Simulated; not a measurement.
**C₃H₈O₂Zn: single points with varied inputs**

Aim: run C₃H₈O₂Zn under a spread of inputs, and see what each costs and gives.

Program: an electronic-structure code, Gaussian basis. Level of theory: the settings change from run to run. These are calculated values, not measurements.

**1. The geometry**

An earlier PBE0-D4 in a triple-zeta def2 set relaxation fixed the geometry.

SMILES `CC(C)[O][Zn][OH]`, 14 atoms, charge 0, spin multiplicity 1.

Atoms are counted from 1 here; the program's logs count them from 0.

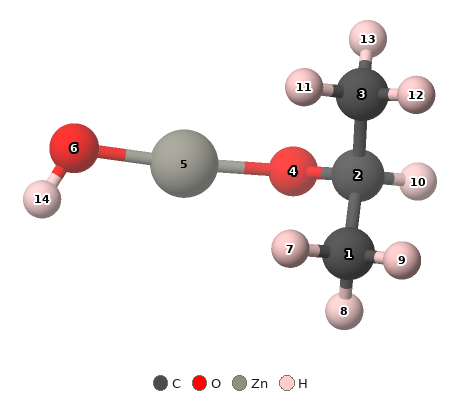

The structure; carbon dark grey, oxygen red, zinc grey, hydrogen pink; atoms are numbered from 1 in the order of the file.

As a file:

```
C    -0.4822    0.2007    1.4521
C    -0.0577   -0.8738    0.4671
C     1.4231   -0.7836    0.1455
O    -0.8397   -0.8399   -0.6994
Zn   -0.8926    0.5692   -1.7693
O    -0.9472    1.8533   -2.9828
H    -0.2721    1.1966    1.0400
H    -1.5528    0.1305    1.6536
H     0.0560    0.1164    2.4000
H    -0.2492   -1.8541    0.9276
H     1.6588    0.1967   -0.2887
H     2.0387   -0.9053    1.0407
H     1.7031   -1.5535   -0.5758
H    -1.5862    2.5470   -2.8106
```

**2. r2SCAN/def2-TZVPD**

This run has a grid of angular degree 47, relativity set to none.

File in.yaml:

```yaml
crystal:
  periodic: [false, false, false]
  atoms:
    - {symbol: C, position_ang: [-0.482195, 0.200677, 1.452134]}
    - {symbol: C, position_ang: [-0.057666, -0.873833, 0.467079]}
    - {symbol: C, position_ang: [1.423097, -0.783628, 0.145477]}
    - {symbol: O, position_ang: [-0.839709, -0.839904, -0.699422]}
    - {symbol: Zn, position_ang: [-0.892587, 0.569161, -1.769327]}
    - {symbol: O, position_ang: [-0.947241, 1.853307, -2.982772]}
    - {symbol: H, position_ang: [-0.272118, 1.196562, 1.039960]}
    - {symbol: H, position_ang: [-1.552841, 0.130487, 1.653553]}
    - {symbol: H, position_ang: [0.056046, 0.116448, 2.399952]}
    - {symbol: H, position_ang: [-0.249161, -1.854095, 0.927629]}
    - {symbol: H, position_ang: [1.658759, 0.196683, -0.288658]}
    - {symbol: H, position_ang: [2.038710, -0.905316, 1.040746]}
    - {symbol: H, position_ang: [1.703128, -1.553535, -0.575769]}
    - {symbol: H, position_ang: [-1.586212, 2.546995, -2.810579]}
basis:
  gaussian: {orbitals: def2-TZVPD, final_grid: {core_spheres: 20, valence_spheres: 16, degree: 47}}
hamiltonian: {xc: {name: r2SCAN}, pseudopotentials: {relativity: none}}
```

The run is started by

```bash
dft run in.yaml --threads 4 --pin off --events-out ev --progress --plain --max-ram 11315MiB
```

Standard output:

```text
Functional definition: r2SCAN
  name "r2SCAN"
  cite "Furness, Kaplan, Ning, Perdew & Sun, J. Phys. Chem. Lett. 11, 8208 (2020) doi:10.1021/acs.jpclett.0c02405"
  cite "Furness, Kaplan, Ning, Perdew & Sun, J. Phys. Chem. Lett. 11, 9248 (2020) doi:10.1021/acs.jpclett.0c03077"
  parent r2scan
  parameter k0 = 0.174
  parameter k1 = 0.065
  parameter a1 = 4.9479
  exchange = r2scan_x(k0 = k0, k1 = k1, a1 = a1)
  correlation = r2scan_c
1762 factors; their error is unknown
mean field evaluation 1: about -55731.7287 eV, gradient 1.1e2 eV
mean field evaluation 2: about -55616.0601 eV, gradient 2.6e2 eV
mean field evaluation 4: about -55754.1333 eV, gradient 2.4e1 eV
mean field evaluation 8: about -55755.2206 eV, gradient 3.7e-1 eV
mean field evaluation 16: about -55755.1379 eV, gradient 4.7e-3 eV
mean field -55755.13788894 eV, -2048.9635252287 hartree, gradient 1.8e-5 eV, S^2 0.000000; 0 other end points of the search recorded, 0 dependent functions left out
reference -55755.13790997 eV, -2048.9635260015 hartree; 36, 36 occupied and 278, 278 virtual orbitals, 1762 factors
Total energy: -55755.13790997 eV, -2048.9635260015 hartree
```

Run time: 12 s. Hardware: 4 threads of Arm Neoverse V2, shared host.

**3. BLYP/def2-SVP**

in.yaml, as its differences from that of step 2:

```diff
@@ -18,3 +18,4 @@
 basis:
-  gaussian: {orbitals: def2-TZVPD, final_grid: {core_spheres: 20, valence_spheres: 16, degree: 47}}
-hamiltonian: {xc: {name: r2SCAN}, pseudopotentials: {relativity: none}}
+  gaussian: {orbitals: def2-SVP}
+hamiltonian: {xc: {name: BLYP}}
+output: {forces: true}
```

Same command.

Standard output:

```text
Functional definition: BLYP
  name "BLYP"
  cite "Becke, Phys. Rev. A 38, 3098 (1988) doi:10.1103/PhysRevA.38.3098"
  cite "Lee, Yang & Parr, Phys. Rev. B 37, 785 (1988) doi:10.1103/PhysRevB.37.785"
  parameter beta = 0.0042
  parameter a = 0.04918
  parameter b = 0.132
  parameter c = 0.2533
  parameter d = 0.349
  exchange = b88_x(beta = beta)
  correlation = lyp_c(a = a, b = b, c = c, d = d)
1582 factors; their error is unknown
mean field evaluation 1: about -55717.9509 eV, gradient 1.1e2 eV
mean field evaluation 2: about -55553.7008 eV, gradient 2.6e2 eV
mean field evaluation 4: about -55741.6113 eV, gradient 2.6e1 eV
mean field evaluation 8: about -55742.8785 eV, gradient 2.9e-1 eV
mean field evaluation 16: about -55742.8030 eV, gradient 3.3e-3 eV
mean field -55742.80301906 eV, -2048.5102271217 hartree, gradient 3.6e-5 eV, S^2 0.000000; 0 other end points of the search recorded, 0 dependent functions left out
the calculation of the forces begins
reference -55742.80339226 eV, -2048.5102408362 hartree; 36, 36 occupied and 105, 105 virtual orbitals, 1582 factors
Total energy: -55742.80339226 eV, -2048.5102408362 hartree
Atom 0 at    -0.482195     0.200677     1.452134 Å, force    -0.003654    -0.010742     0.120633 eV/Å
Atom 1 at    -0.057666    -0.873833     0.467079 Å, force     0.066956     0.136399    -0.011368 eV/Å
Atom 2 at     1.423097    -0.783628     0.145477 Å, force     0.088781    -0.061113     0.055022 eV/Å
Atom 3 at    -0.839709    -0.839904    -0.699422 Å, force    -0.452740    -0.531365    -0.325117 eV/Å
Atom 4 at    -0.892587     0.569161    -1.769327 Å, force    -0.062666     0.289250    -0.051638 eV/Å
Atom 5 at    -0.947241     1.853307    -2.982772 Å, force     0.644120    -0.363863    -0.563834 eV/Å
Atom 6 at    -0.272118     1.196562     1.039960 Å, force     0.076124     0.471038    -0.183734 eV/Å
Atom 7 at    -1.552841     0.130487     1.653553 Å, force    -0.543888    -0.006680     0.115834 eV/Å
Atom 8 at     0.056046     0.116448     2.399952 Å, force     0.244503    -0.009045     0.516743 eV/Å
Atom 9 at    -0.249161    -1.854095     0.927629 Å, force    -0.090594    -0.511606     0.254677 eV/Å
Atom 10 at     1.658759     0.196683    -0.288658 Å, force     0.121865     0.450153    -0.217148 eV/Å
Atom 11 at     2.038710    -0.905316     1.040746 Å, force     0.365257    -0.069759     0.432371 eV/Å
Atom 12 at     1.703128    -1.553535    -0.575769 Å, force     0.169133    -0.377756    -0.373928 eV/Å
Atom 13 at    -1.586212     2.546995    -2.810579 Å, force    -0.623196     0.595089     0.231487 eV/Å
Dipole moment:    -0.086143     0.178166     0.268645 e Å
```

Run time: 1.9 s. Hardware: 4 threads of Arm Neoverse V2, shared host.

Largest force 0.930 eV/Å, dipole 1.60 D.

**4. CAM-B3LYP/def2-TZVP**

Options: atoms shaken by 0.08 Å, density fitting with def2-universal-jkfit.

File in.yaml:

```yaml
crystal:
  periodic: [false, false, false]
  atoms:
    - {symbol: C, position_ang: [-0.404658, 0.304567, 1.432317]}
    - {symbol: C, position_ang: [-0.036449, -0.773414, 0.486127]}
    - {symbol: C, position_ang: [1.479456, -0.568872, 0.212174]}
    - {symbol: O, position_ang: [-0.874834, -0.929293, -0.494480]}
    - {symbol: Zn, position_ang: [-0.917713, 0.638837, -1.705739]}
    - {symbol: O, position_ang: [-0.975727, 1.877743, -2.985107]}
    - {symbol: H, position_ang: [-0.345789, 1.172451, 1.083686]}
    - {symbol: H, position_ang: [-1.623187, 0.052009, 1.671786]}
    - {symbol: H, position_ang: [0.096325, 0.056197, 2.359410]}
    - {symbol: H, position_ang: [-0.112241, -1.796920, 0.988677]}
    - {symbol: H, position_ang: [1.645971, 0.268452, -0.284063]}
    - {symbol: H, position_ang: [1.962723, -0.887127, 0.967715]}
    - {symbol: H, position_ang: [1.692372, -1.582821, -0.470039]}
    - {symbol: H, position_ang: [-1.577235, 2.627631, -2.893604]}
basis:
  gaussian: {orbitals: def2-TZVP, fitting: {mean_field: def2-universal-jkfit}}
hamiltonian: {xc: {name: CAM-B3LYP}}
output: {forces: true}
```

Launched as before.

Standard output:

```text
Functional definition: CAM-B3LYP
  name "CAM-B3LYP"
  cite "Yanai, Tew & Handy, Chem. Phys. Lett. 393, 51 (2004) doi:10.1016/j.cplett.2004.06.011"
  cite "Iikura, Tsuneda, Yanai & Hirao, J. Chem. Phys. 115, 3540 (2001) doi:10.1063/1.1383587"
  cite "Becke, Phys. Rev. A 38, 3098 (1988) doi:10.1103/PhysRevA.38.3098"
  cite "Lee, Yang & Parr, Phys. Rev. B 37, 785 (1988) doi:10.1103/PhysRevB.37.785"
  cite "Vosko, Wilk & Nusair, Can. J. Phys. 58, 1200 (1980) doi:10.1139/p80-159"
  parameter alpha = 0.19
  parameter beta = 0.46
  parameter omega = 0.33/bohr
  parameter ac = 0.81
  # Exact exchange under (alpha + beta erf(omega r))/r, Becke's under what is left of 1/r.
  exchange = (1 - alpha - beta)*b88_x + beta*b88_x_sr(omega) + alpha*exact_x + beta*exact_x_lr(omega)
  correlation = (1 - ac)*vwn5_c + ac*lyp_c
787 factors; integrals over basis functions are off by at most 8.8e-1 eV
787 factors; integrals over basis functions are off by at most 4.0e-6 eV
mean field evaluation 1: about -55739.8772 eV, gradient 9.6e1 eV
mean field evaluation 2: about -55719.4080 eV, gradient 1.5e2 eV
mean field evaluation 4: about -55756.1468 eV, gradient 7.2e0 eV
mean field evaluation 8: about -55756.2241 eV, gradient 4.2e-1 eV
mean field evaluation 16: about -55756.2246 eV, gradient 2.5e-4 eV
mean field -55756.22461133 eV, -2049.0034615398 hartree, gradient 2.8e-5 eV, S^2 0.000000; 0 other end points of the search recorded, 0 dependent functions left out
the calculation of the forces begins
reference -55756.22476708 eV, -2049.0034672635 hartree; 36, 36 occupied and 215, 215 virtual orbitals, 787 factors
Total energy: -55756.22476708 eV, -2049.0034672635 hartree
Atom 0 at    -0.404658     0.304567     1.432317 Å, force    -5.223793    -8.850722     4.529348 eV/Å
Atom 1 at    -0.036449    -0.773414     0.486127 Å, force     2.864020    -1.520098     3.462114 eV/Å
Atom 2 at     1.479456    -0.568872     0.212174 Å, force    -5.143295    -6.664107    -5.690930 eV/Å
Atom 3 at    -0.874834    -0.929293    -0.494480 Å, force    -2.096737     2.486365    -5.727257 eV/Å
Atom 4 at    -0.917713     0.638837    -1.705739 Å, force    -0.264622    -1.786717     0.937174 eV/Å
Atom 5 at    -0.975727     1.877743    -2.985107 Å, force    -0.091532    -0.017073     0.280296 eV/Å
Atom 6 at    -0.345789     1.172451     1.083686 Å, force     0.879638     7.558542    -2.696660 eV/Å
Atom 7 at    -1.623187     0.052009     1.671786 Å, force     3.138802     1.112241    -0.443101 eV/Å
Atom 8 at     0.096325     0.056197     2.359410 Å, force     0.222722     0.894224     0.330074 eV/Å
Atom 9 at    -0.112241    -1.796920     0.988677 Å, force     0.426019     1.148842     0.289347 eV/Å
Atom 10 at     1.645971     0.268452    -0.284063 Å, force     1.449090     3.874601    -1.934880 eV/Å
Atom 11 at     1.962723    -0.887127     0.967715 Å, force     3.835067    -0.811765     5.800645 eV/Å
Atom 12 at     1.692372    -1.582821    -0.470039 Å, force    -0.181783     2.879393     0.790951 eV/Å
Atom 13 at    -1.577235     2.627631    -2.893604 Å, force     0.186403    -0.303730     0.072877 eV/Å
Dipole moment:    -0.064616     0.324205     0.184543 e Å
```

Run time: 5.5 s. Hardware: 4 threads of Arm Neoverse V2, shared host.

Largest force 11.231 eV/Å, dipole 1.82 D.

**5. PBE/cc-pVTZ**

Set apart from the defaults: charge +1, multiplicity 2, atoms shaken by 0.08 Å, a grid of angular degree 47, D3(BJ) dispersion.

File in.yaml:

```yaml
crystal:
  periodic: [false, false, false]
  atoms:
    - {symbol: C, position_ang: [-0.369919, 0.218530, 1.335679]}
    - {symbol: C, position_ang: [0.059940, -1.003626, 0.331620]}
    - {symbol: C, position_ang: [1.421333, -0.719126, 0.146463]}
    - {symbol: O, position_ang: [-0.882429, -0.912428, -0.574847]}
    - {symbol: Zn, position_ang: [-0.863584, 0.552465, -1.769691]}
    - {symbol: O, position_ang: [-0.759730, 1.911293, -2.972549]}
    - {symbol: H, position_ang: [-0.205598, 1.255166, 1.084656]}
    - {symbol: H, position_ang: [-1.562529, -0.003569, 1.622736]}
    - {symbol: H, position_ang: [-0.020418, 0.004826, 2.442046]}
    - {symbol: H, position_ang: [-0.327368, -1.712490, 0.868510]}
    - {symbol: H, position_ang: [1.590863, 0.329294, -0.173355]}
    - {symbol: H, position_ang: [2.048179, -0.967026, 1.087289]}
    - {symbol: H, position_ang: [1.812616, -1.503439, -0.655406]}
    - {symbol: H, position_ang: [-1.477666, 2.467292, -2.695023]}
basis:
  gaussian: {orbitals: cc-pVTZ, final_grid: {core_spheres: 20, valence_spheres: 16, degree: 47}}
total_charge: 1
magnetization: {spin_polarized: true, initial_magnetization: 1}
hamiltonian: {xc: {name: PBE}, dispersion: d3bj}
```

Same command.

Standard output:

```text
Functional definition: PBE
  name "PBE"
  cite "Perdew, Burke & Ernzerhof, Phys. Rev. Lett. 77, 3865 (1996) doi:10.1103/PhysRevLett.77.3865"
  parent pbe
  parameter kappa = 0.804
  parameter beta = 0.06672455060314922
  exchange = pbe_x(kappa = kappa, mu = beta*pi^2/3)
  correlation = pbe_c(beta = beta)
1816 factors; their error is unknown
mean field evaluation 1: about -55669.4801 eV, gradient 1.4e2 eV
mean field evaluation 2: about -55234.2363 eV, gradient 3.7e2 eV
mean field evaluation 4: about -55622.3884 eV, gradient 1.4e2 eV
mean field evaluation 8: about -55732.0614 eV, gradient 1.7e1 eV
mean field evaluation 16: about -55733.4499 eV, gradient 1.4e-1 eV
mean field evaluation 32: about -55729.9152 eV, gradient 1.8e1 eV
mean field -55733.39975684 eV, -2048.1646636087 hartree, gradient 3.8e-5 eV, S^2 0.752770; 4 other end points of the search recorded, 0 dependent functions left out
reference -55733.39981302 eV, -2048.1646656732 hartree; 36, 35 occupied and 294, 295 virtual orbitals, 1816 factors
Total energy: -55733.69169343 eV, -2048.1753920806 hartree
```

It took 19 s on 4 threads of Arm Neoverse V2, shared host; peak memory 0.95 GiB.

⟨S²⟩ 0.753.

(Part 1 of 2 ends here.)
